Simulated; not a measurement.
The calculation's input:

```
crystal:
  lattice:
    - [5.9246, 0.0, 0.0]
    - [-2.9623, 5.1308541073, 0.0]
    - [0.0, 0.0, 3.6928]
  atoms:
    - { symbol: Zr, position: [0.4159453564, 0.4159453564, 0.0] }
    - { symbol: Zr, position: [0.5840546436, 0.0, 0.0] }
    - { symbol: Zr, position: [0.0, 0.5840546436, 0.0] }
    - { symbol: P, position: [0.6666666667, 0.3333333333, 0.5] }
    - { symbol: P, position: [0.3333333333, 0.6666666667, 0.5] }
    - { symbol: P, position: [0.0, 0.0, 0.0] }
    - { symbol: Ru, position: [0.7558037167, 0.7558037167, 0.5] }
    - { symbol: Ru, position: [0.2441962833, 0.0, 0.5] }
    - { symbol: Ru, position: [0.0, 0.2441962833, 0.5] }
basis:
  ecutwfc: 420
kpoints:
  mp_grid: { grid: [9, 9, 10] }
hamiltonian:
  xc: lda
scf:
  occupations: { method: gaussian, width: 0.15 }
output:
  forces: true
  stress: true
  eigenvalues: true
  write_density: true
  write_potential: true
  elf: true
  volumetric_format: npy
```

Run with:

```sh
dft run input.yaml --threads 4 --pin off --max-ram 8192MiB --backend cpu --events-out ev --progress --plain --runs-dir out
```

Below, planes, directions and counts refer to the conventional cell (a = 5.92 Å, b = 5.92 Å, c = 3.69 Å, α = 90.00°, β = 90.00°, γ = 120.00°).

Space group P-62m; a structure from a database of computed crystals, not necessarily the ambient phase; not relaxed (largest force 1.0 eV/Å); computed pressure about 57 GPa in this cell; computed without spin polarisation.

Computed with DFT LDA, scalar-relativistic, plane waves, PAW.

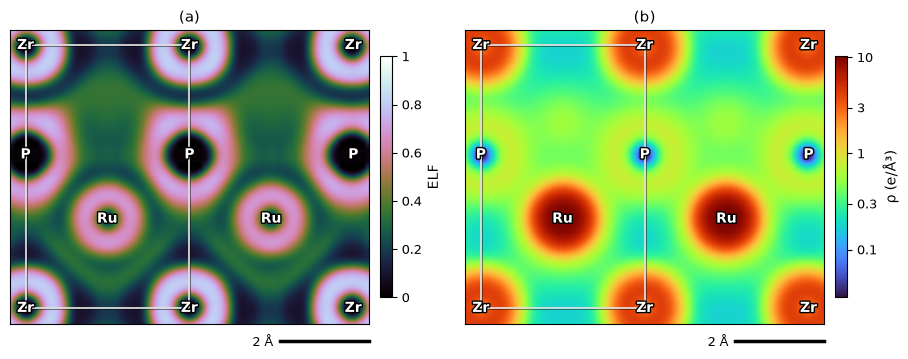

ZrPRu. (a) ELF; (b) valence pseudo-density on the (11̄0) plane of the conventional cell.

Q: Describe what can be read from this map.

A:
- The plane passes through Zr, P and Ru nuclei.
- Zr–P (2.46 Å): ρ is about 0.44 e/Å³ halfway; the ELF peaks at about 0.70 in the valence shell of P, 0.8 Å from its nucleus, and is about 0.25 at the midpoint.
- Zr–Ru (2.73 Å): the density is about 0.38 e/Å³ at the midpoint; the ELF is about 0.30 at the midpoint.
- P–Ru (2.35 Å): the density is about 0.64 e/Å³ at the midpoint; the ELF peaks at about 0.70 in the valence shell of P, 0.8 Å from its nucleus, and is about 0.35 at the midpoint.
- Between the atoms the lowest density in this plane is 0.17 e/Å³.
- The features right at Zr and Ru lie inside the PAW spheres, where the map follows smoothed inner orbitals and isn't to be read closely.

Q: Does the calculation make it a metal, or give it a gap?

A: It is metallic or semimetallic at this level of theory: no gap opens.

Time and hardware: the LDA single point behind this (9 atoms in its input) took 8.2 s of wall time on 4 threads of Intel Xeon 6975P-C (Granite Rapids), with a peak memory of 0.74 GiB. The host was shared, so the time is rough. The program was a development build.
